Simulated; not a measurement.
# Bands by layer and vacuum level of the (110) face of NaBi (8-atom slab), part 2 of 3

Wanted: the bands by layer, the work function or ionisation potential, and valence spectra of the (110) face of NaBi (8-atom slab). Spin–orbit coupling is left out of the bands unless a step names it.

DFT, LDA, plane-wave PAW, default files, scalar-relativistic.

So far, work function, upper face (eV): step 3 (relaxation) 3.40.

**4. Layer-resolved bands, DOS and potential**

The main run: bands along the zone's path, each state's share in the top and middle regions, the DOS and the planar potential.

input.yaml

```yaml
crystal:
  lattice:
    - [4.86713862, 0.0, 0.0]
    - [0.0, 4.815685142, 0.0]
    - [0.0, 0.0, 23.2235277131]
  atoms:
    - { symbol: Na, position: [0.5, 0.5, 0.6564933757] }
    - { symbol: Bi, position: [1.0, 0.0, 0.6396734485] }
    - { symbol: Na, position: [0.5, 0.0, 0.551840586] }
    - { symbol: Bi, position: [1.0, 0.5, 0.551840586] }
    - { symbol: Na, position: [0.5, 0.5, 0.448159414] }
    - { symbol: Bi, position: [1.0, 0.0, 0.448159414] }
    - { symbol: Na, position: [0.5, 0.0, 0.3435066243] }
    - { symbol: Bi, position: [1.0, 0.5, 0.3603265515] }
kpoints:
  mp_grid: { grid: [8, 8, 1] }
scf:
  occupations: { method: fermi_dirac, width: 0.05 }
  n_extra_bands: 14
hamiltonian:
  xc: lda
  pseudopotentials: { kind: paw }
output:
  forces: true
  write_potential: true
  volumetric_format: []
  efg: { contact_densities: true }
  dos:
    projected: true
    de: 0.05
    e_range: [-30, 12]
    method: { smearing: { sigma: 0.15, scheme: gaussian } }
  eigenstates:
    kpoints:
      - [0.5, 0.0, 0.0]
      - [0.45833333, 0.0, 0.0]
      - [0.41666667, 0.0, 0.0]
      - [0.375, 0.0, 0.0]
      - [0.33333333, 0.0, 0.0]
      - [0.29166667, 0.0, 0.0]
      # [... 40 more points ...]
      - [0.5, 0.08333333, 0.0]
      - [0.5, 0.04166667, 0.0]
    e_range: [-8.0, 4.0]
    unfold:
      supercell_matrix: [[1, 0, 0], [0, 1, 0], [0, 0, 1]]
      layers:
        axis: 3
        edges: [0.171267, 0.421944, 0.578056, 0.578437, 0.828732]
```

On the command line:

```bash
> dft run input.yaml --threads 4 --pin off --max-ram 12288MiB --backend cpu --events-out ev --progress --plain --runs-dir out
```

Numbers of over 12 decimals in the logs are rounded to 6 here.

The program printed:

```text
[...]
Crystal: 8 atoms, lattice volume = 544.327 Å³
Basis set: ecut = 420 eV, 10609 PW (Γ)
Bands: 62, of which v1, the nominal top of the filled ones, is band 48 counted from 1 (47 counted from 0)
Symmetry: 8 space group operations
[...]
k-points: 25 of 64
[...]
SCF iter   1: F=—  HF=-54211.462807 eV  |F-HF|=—  |Δ(HF+E_count)|=         —  Δρ=3.87e-3  dr2=7.98e-2  ethr=1.77e-3  ⟨swp⟩=8.6  Hψ=6917  notcnv=0  defer=49
[...]
SCF iter   7: F=-54211.434351 eV  HF=-54211.434351 eV  |F-HF|=2.55e-8  |Δ(HF+E_count)|=   1.08e-7  Δρ=2.25e-6  dr2=7.16e-8  ethr=1.04e-10  ⟨swp⟩=20.0  Hψ=13711  notcnv=0
SCF 1 converged in 7 iterations: F = -54211.434351 eV  dr2 = 7.16e-8
[...]
SCF converged after 7 iterations
Free energy (F): -54211.434351 eV
[...]
Internal energy: -54211.404740 eV  (E = F + TS)
E sigma→0 (E₀):  -54211.419545 eV
Entropy (-TS):   -0.029610 eV (-3.701 meV/atom)
Fermi energy:    1.246602 eV
[...]
--- Forces (eV/Å), atoms counted from 1 ---
  atom   1  Na     0.00000000     0.00000000    -0.00857579
  atom   2  Bi     0.00000000     0.00000000    -0.05877834
  atom   3  Na     0.00000000     0.00000000    -0.09998074
  atom   4  Bi     0.00000000     0.00000000     0.32733645
  atom   5  Na     0.00000000     0.00000000     0.09998074
  atom   6  Bi     0.00000000     0.00000000    -0.32733645
  atom   7  Na     0.00000000     0.00000000     0.00857579
  atom   8  Bi     0.00000000     0.00000000     0.05877834
  max |Σ_I F_I| component: 0.00e0 eV/Å
[...]
atom   1  Na V_zz =    +0.632506   η = 0.2539   by run symmetry: allowed
            electrostatic potential = -971.457866 V   contact ρ = 5837.308345 e/Å³
  atom   2  Bi V_zz =   -68.996061   η = 0.5564   by run symmetry: allowed
            electrostatic potential = -17819.994657 V   contact ρ = 17837378.317101 e/Å³
  atom   3  Na V_zz =    +0.366000   η = 0.6725   by run symmetry: allowed
            electrostatic potential = -972.042699 V   contact ρ = 5837.654673 e/Å³
  atom   4  Bi V_zz =   -72.505640   η = 0.2309   by run symmetry: allowed
            electrostatic potential = -17819.767835 V   contact ρ = 17837433.182745 e/Å³
  atom   5  Na V_zz =    +0.366000   η = 0.6725   by run symmetry: allowed
            electrostatic potential = -972.042699 V   contact ρ = 5837.654673 e/Å³
  atom   6  Bi V_zz =   -72.505640   η = 0.2309   by run symmetry: allowed
            electrostatic potential = -17819.767835 V   contact ρ = 17837433.182745 e/Å³
  atom   7  Na V_zz =    +0.632506   η = 0.2539   by run symmetry: allowed
            electrostatic potential = -971.457866 V   contact ρ = 5837.308345 e/Å³
  atom   8  Bi V_zz =   -68.996061   η = 0.5564   by run symmetry: allowed
            electrostatic potential = -17819.994657 V   contact ρ = 17837378.317101 e/Å³
--- Band table (eV; the first three rows and the last of 25) ---
  k-point 0: bands = [... 44 lower, -0.4412, -0.1384, 0.2049, 1.4948, 1.5345, 1.6900, 1.7789, 2.5344, ... 10 higher]
  k-point 1: bands = [... 44 lower, -0.2878, -0.0657, 0.8186, 1.0759, 1.4740, 1.7015, 2.3442, 2.6500, ... 10 higher]
  k-point 2: bands = [... 44 lower, -0.3629, 0.1426, 1.2796, 1.3846, 1.4681, 1.8362, 2.4408, 2.8104, ... 10 higher]
  k-point 24: bands = [... 44 lower, -0.8901, -0.8901, -0.7505, -0.7505, 2.2029, 2.2029, 2.8380, 2.8380, ... 10 higher]
```

Wall time 22 s (4 threads of Intel Xeon Platinum 8488C (Sapphire Rapids), shared host); peak memory 1.7 GiB.

Numbers from this step:

```
free energy                                    : -54211.4344 eV
energy at zero smearing                        : -54211.4195 eV
smearing term TS                               : 0.02961 eV
Fermi energy                                   : 1.247 eV
share of occupied states in no projected shell : 0.0029 of the occupied states in the window
DOS at the Fermi level                         : 3.648 states/eV/cell
work function, upper face                      : 3.336 eV
work function, lower face                      : 3.336 eV
```

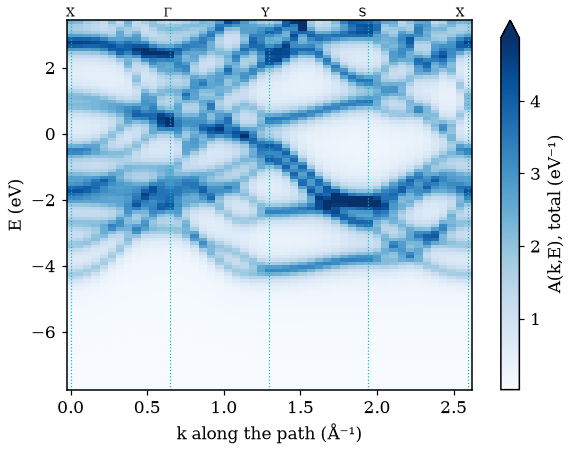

A(k,E), total over k along the path and E. Zero: Fermi level.

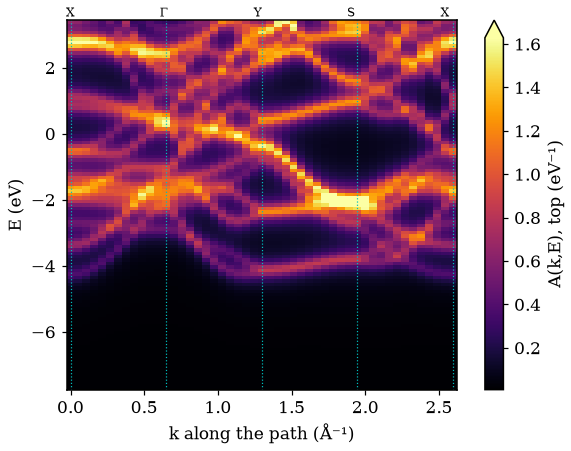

A(k,E), top over k along the path and E. Zero: Fermi level.

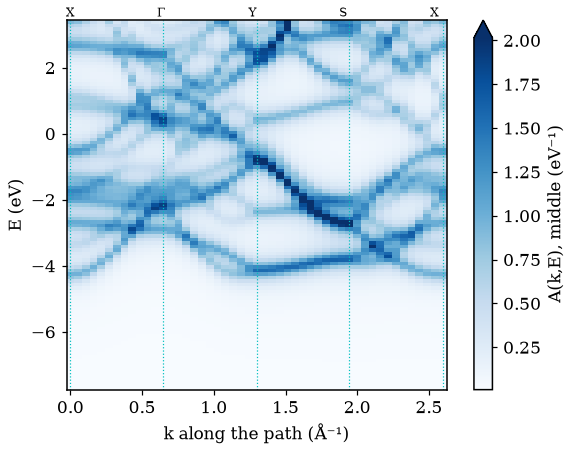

A(k,E), middle over k along the path and E. Zero: Fermi level.

Peaks of A(k,E) at the labelled points: for each region the eleven nearest the zero at most, each over 6 % of that point's highest, and the highest may be left out; weight and spread sum the levels within three half widths or 0.3 eV, so near peaks share levels. Peaks of the spectral function, the first 40 of 95 rows:

```tsv
point	weight on	E (eV)	A (1/eV)	weight near the peak	rms spread of levels (eV)
X	total	-4.26	1.755	1	0
X	total	-3.36	1.924	1	0
X	total	-2.7	2.064	1	0
X	total	-1.72	4.253	4	0.243
X	total	-1.36	2.682	3	0.192
X	total	-0.52	3.504	2	0.007
X	total	0.84	2.229	2	0.169
X	total	1.12	2.224	2	0.169
X	total	2.76	4.53	3	0.076
X	top	-4.26	0.382	0.206	0
X	top	-3.38	0.687	0.379	0
X	top	-2.7	0.5	0.216	0
X	top	-1.72	1.443	1.314	0.235
X	top	-0.52	1.139	0.649	0.007
X	top	0.84	0.742	0.677	0.169
X	top	1.14	0.762	0.677	0.169
X	top	2.78	1.72	1.132	0.07
X	middle	-4.26	0.987	0.586	0
X	middle	-3.36	0.547	0.24	0
X	middle	-2.7	1.059	0.566	0
X	middle	-1.74	1.364	1.364	0.256
X	middle	-1.34	0.894	0.916	0.197
X	middle	-0.52	1.216	0.696	0.006
X	middle	0.84	0.74	0.644	0.169
X	middle	1.12	0.695	0.644	0.169
X	middle	2.68	1.113	0.677	0.06
Γ	total	-2.9	2.026	1	0
Γ	total	-2.18	4.128	4	0.22
Γ	total	-1.42	3.023	4	0.327
Γ	total	-1.08	2.533	2	0.172
Γ	total	0.36	5.15	4	0.115
Γ	total	1.28	2.269	1	0
Γ	total	1.92	2.601	4	0.23
Γ	total	2.4	4.848	4	0.23
Γ	total	3.18	2.137	1	0
Γ	top	-2.9	0.469	0.216	0
Γ	top	-2.16	1.102	1.182	0.219
Γ	top	-1.88	1.21	1.547	0.313
Γ	top	-1.4	1.073	1.484	0.334
Γ	top	-1.08	0.972	0.779	0.171
```

The DOS has structure finer than the step of the table below, so its rows give means over 2 eV, whole bins alone (the curve runs from -27.0 to 4.28 eV). Peaks (eV: height): total -25.0: 42.4, -24.5: 43.0, -22.4: 72.3; Bi 6p -3.0: 3.88, -1.5: 6.75, 0.2: 3.85, 0.6: 3.59; Bi 6s -12.1: 1.94, -11.4: 3.44, -10.9: 2.83, -9.9: 3.55; Na 3s 0.5: 0.585, 1.9: 1.85, 2.4: 2.77, 3.7: 1.70.

* holds the states left over by the projection beside any projected weight of its own. DOS against E, zero at the Fermi level; means over each step; values in states/eV/cell:

```tsv
E (eV)	total	Bi 6p	Bi 6s	Na 3s	Na 3p*	Bi 5d	Na 2p
-26	3.08	0.00238	1.6e-4	5.8e-4	0	5.0e-4	3.08
-24	9.09	0.0106	9.6e-4	0.00253	0	0.176	8.90
-22	19.8	0.00766	0.00330	0.00246	0.00522	19.8	8.8e-5
-20	0	0	0	0	0	0	0
-18	0	0	0	0	0	0	0
-16	0	0	0	0	0	0	0
-14	0	0	0	0	0	0	0
-12	1.69	0.113	1.42	0.157	0.00287	0.00182	0
-10	2.26	0.148	2.07	0.0352	0.00392	0.00184	0
-8	0.0481	0.00146	0.0463	2.2e-4	7.0e-5	0	0
-6	0	0	0	0	0	0	0
-4	2.09	1.81	0.0503	0.213	0.0144	0.00139	0
-2	4.71	4.19	0.140	0.292	0.0770	0.00337	0
0	3.13	2.61	0.126	0.255	0.129	0.00218	0
2	4.02	1.62	0.0921	1.41	0.885	0.00223	0
```

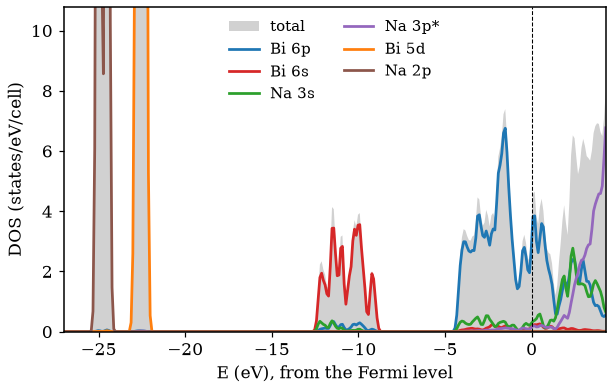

DOS, plotted against E. The peaks of deep states run off the scale.

Simulated valence spectra by photon energy, shown to 13 eV, since a deeper line would dwarf them at some energies; the 100 % can be that line's tail at the edge; this run's widths, added to any smearing of the DOS itself: Gaussian 0.45 eV, Lorentzian 0.2 eV plus 0.05 an eV of depth. The intensity by binding energy, zero at the Fermi level; values in % of the maximum within 13 eV:

```tsv
binding energy (eV)	21.2 eV	100 eV	250 eV	1486.7 eV	5950 eV
-1	2.07	17.1	6.58	5.08	3.57
0	24.9	38.2	22.8	27.8	26.4
1	56.4	63.8	40.8	57.6	56.8
2	84.6	88.8	60.6	86.6	86.2
3	61.4	73.1	48.8	65.0	63.5
4	38.6	55.9	34.4	43.2	41.2
5	4.31	30.6	12.4	10.2	7.51
6	1.60	31.7	12.1	8.56	5.52
7	1.10	35.3	14.0	9.68	6.28
8	1.33	41.1	19.0	13.5	9.76
9	4.95	57.0	47.6	36.5	33.5
10	11.8	83.9	97.5	76.2	74.5
11	7.28	89.8	92.6	72.3	69.1
12	-	91.7	73.6	56.2	50.6
```

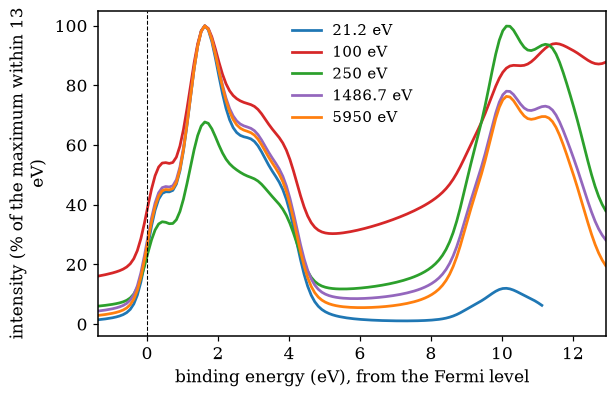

Intensity, plotted against binding energy.

Maxima picked by a test of local sharpness, so broad peaks and shoulders can be missing; peaks within 0.45 eV of a curve's cut are left out. Valence peaks, by row:

```tsv
photon energy (eV)	binding energy (eV)	height (% of the maximum within 13 eV)	main shell	its share (%)
21.2	10.1	12.01	Bi 6s	73.83
21.2	1.65	100	Bi 6p	98.92
100	24.75	9148	Na 2p	91.08
100	22.55	9441	Bi 5d	89.88
100	11.5	94	Bi 5d	38.17
100	1.65	100	Bi 6p	70.37
250	24.8	5236	Na 2p	99.5
250	11.25	93.76	Bi 6s	75.31
250	10.15	100	Bi 6s	81.42
250	1.65	67.8	Bi 6p	71.51
250	0.45	34.33	Bi 6p	62.02
1487	22.55	3090	Bi 5d	99.45
1487	11.2	73.02	Bi 6s	77.59
1487	10.15	78.15	Bi 6s	82.02
1487	1.65	100	Bi 6p	89.59
5950	22.55	1486	Bi 5d	99.91
5950	11.2	69.58	Bi 6s	86.77
5950	10.15	76.39	Bi 6s	89.19
5950	1.65	100	Bi 6p	92.56
```

The planar mean, electrostatic potential oscillates, so the rows of the table below give means over windows of 2.5 Å about each position, cut where the curve ends. Its maxima inside the range that stand out by 2 % of the span (Å: eV): 9.4: -0.946, 11.6: 0.381, 13.8: -0.946. Its minima: 8.1: -10.0, 10.5: -11.1, 12.8: -11.1, 15.1: -10.0.

From the Fermi level. The planar mean, electrostatic potential by z; means over each step:

```tsv
z (Å)	planar mean, electrostatic potential (eV)
0.0	3.34
2.5	3.34
5.0	3.27
7.5	-2.94
10.0	-5.32
12.5	-4.64
15.0	-4.42
17.5	3.05
20.0	3.33
22.5	3.34
```

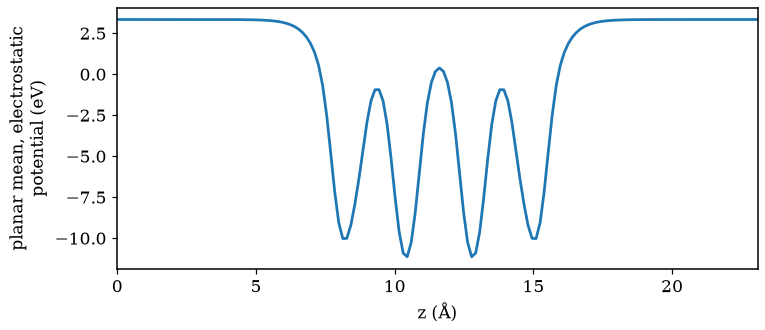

Planar mean, electrostatic potential against z.

Table of broadened DOS, unweighted empty DOS by E, zero at the Fermi level; read off at these points:

```tsv
E (eV)	broadened DOS, unweighted empty DOS (states/eV/cell)
-0.93	3.3e-5
-0.62	0.00758
-0.42	0.102
-0.12	1.21
-0.03	1.95
0.17	3.32
0.47	3.90
0.68	3.61
0.97	2.72
1.27	2.02
1.48	2.16
1.77	3.24
2.08	4.28
2.27	5.18
2.58	5.82
2.88	5.91
3.17	5.98
3.38	6.08
3.67	6.56
```

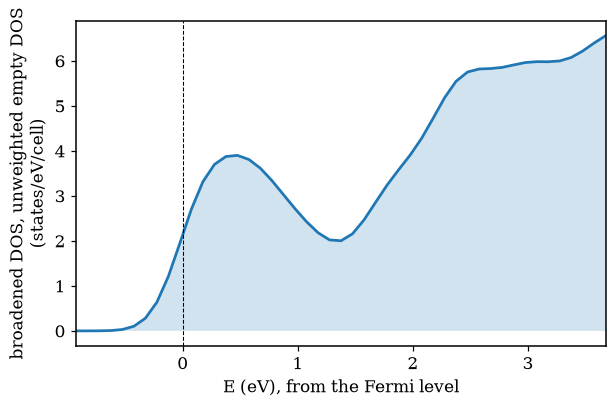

Broadened DOS, unweighted empty DOS, plotted against E.

The spectra weight each projected shell by its atomic cross section (Dirac–Hartree–Slater) and angular factor, for linear light with the analyser at 10° from the polarisation. Broadening, on top of any smearing of the DOS itself: a Gaussian of 0.45 eV and a Lorentzian of 0.2 eV plus 0.05 times the binding energy (full widths), Fermi edge at 20 K. Each atom is damped by exp[−depth/(λ cos θ)], θ = 45° from the normal, λ from the universal curve. Curves are cut 10 eV under the photon energy, above any shell that the free atom's threshold puts out of reach, or at the lower edge of the window: 11.2 eV at 21.2 eV, 27.1 eV at 100 eV, 27.1 eV at 250 eV, 27.1 eV at 1486.7 eV and 27.1 eV at 5950 eV. A star in tables and legends marks shells that hold the states left over by the projection (0.3 % of the filled ones), a stand-in for orbitals that the files don't project on. Dipole terms alone, which is rough above 3 keV; no background, satellites or final-state effects.

How the area divides among the shells (%):

```tsv
shell	21.2 eV	100 eV	250 eV	1486.7 eV	5950 eV
Na 2p	0.0	51.6	92.3	4.5	0.5
Bi 6s	7.3	0.3	2.0	2.9	6.1
Bi 6p	92.1	0.5	1.0	3.4	7.0
Bi 5d	0.0	47.6	4.5	89.2	86.4
```

Cross sections used, in Mb an electron:

```tsv
shell	21.2 eV	100 eV	250 eV	1486.7 eV	5950 eV
Na 2p	-	0.79	0.10	4.4e-4	2.9e-6
Bi 6s	0.44	0.016	0.0067	5.5e-4	5.3e-5
Bi 6p	1.4	0.019	0.0037	3.6e-4	3.2e-5
Bi 5d	-	0.42	0.014	0.0041	1.8e-4
```

Regions along c: top from 13.4 to 19.2 Å, middle from 9.8 to 13.4 Å.

States with weight above 0.08 nearest the zero at X of the zone, within the window kept, -4.3 to 3.5 eV (levels that the program groups as degenerate share a row):

```tsv
E (eV)	weight, total	weight, top	weight, middle
-2.71	1.00	0.22	0.57
-1.99	1.00	0.28	0.45
-1.73	1.00	0.34	0.31
-1.70	1.00	0.36	0.27
-1.31	1.00	0.33	0.34
-0.53	1.00	0.25	0.50
-0.52	1.00	0.40	0.19
0.82	1.00	0.33	0.34
1.16	1.00	0.35	0.30
2.65	1.00	0.25	0.50
```

States with weight above 0.08 nearest the zero at Γ of the zone, within the window kept, -4.3 to 3.5 eV (levels that the program groups as degenerate share a row):

```tsv
E (eV)	weight, total	weight, top	weight, middle
-1.91	1.00	0.37	0.26
-1.69	1.00	0.34	0.32
-1.39	1.00	0.37	0.27
-1.04	1.00	0.41	0.17
0.25	1.00	0.35	0.30
0.29	1.00	0.38	0.23
0.44	1.00	0.23	0.53
0.53	1.00	0.33	0.35
1.29	1.00	0.24	0.52
1.90	1.00	0.35	0.29
```

States with weight above 0.08 nearest the zero at Y of the zone, within the window kept, -4.3 to 3.5 eV (levels that the program groups as degenerate share a row):

```tsv
E (eV)	weight, total	weight, top	weight, middle
-4.13	2.00	0.51	0.97
-2.35	2.00	0.73	0.53
-0.80	2.00	0.29	1.42
-0.37	2.00	0.89	0.22
0.42	2.00	0.73	0.54
2.17	2.00	0.56	0.88
2.49	2.00	0.58	0.82
3.09	2.00	0.83	0.33
```

States with weight above 0.08 nearest the zero at S of the zone, within the window kept, -4.3 to 3.5 eV (levels that the program groups as degenerate share a row):

```tsv
E (eV)	weight, total	weight, top	weight, middle
-3.79	2.00	0.51	0.98
-2.72	2.00	0.34	1.31
-2.14	2.00	0.84	0.31
-2.00	2.00	0.73	0.53
0.96	2.00	0.73	0.54
1.59	2.00	0.67	0.65
3.03	2.00	0.69	0.61
3.33	2.00	0.62	0.74
```

The largest force component on a free atom is 0.059 eV/Å, a little over the usual target of 0.03 eV/Å. The work function differs by 0.06 eV from that of the relaxation's coarser mesh, a measure of the mesh error. At the Fermi level the DOS is 3.65 states/eV a cell, and on the broadened curves Bi 6p holds 83 % of the total there.

(Continued in part 3 of 3.)

[Logs are printed without paths, hosts, clocks, repeated set-up lines and the standing remarks that a program may print on its own settings, such as how far it seeks lower states.]

[Hosts, paths, dates, database ids (printed as entryN), source tags and the programs' standing remarks are cut or masked in the printed files.]

[Maps of the electrostatic potential energy from the program leave out the sawtooth potential of an applied field or a dipole correction, so their vacuum need not be flat; work functions include it.]
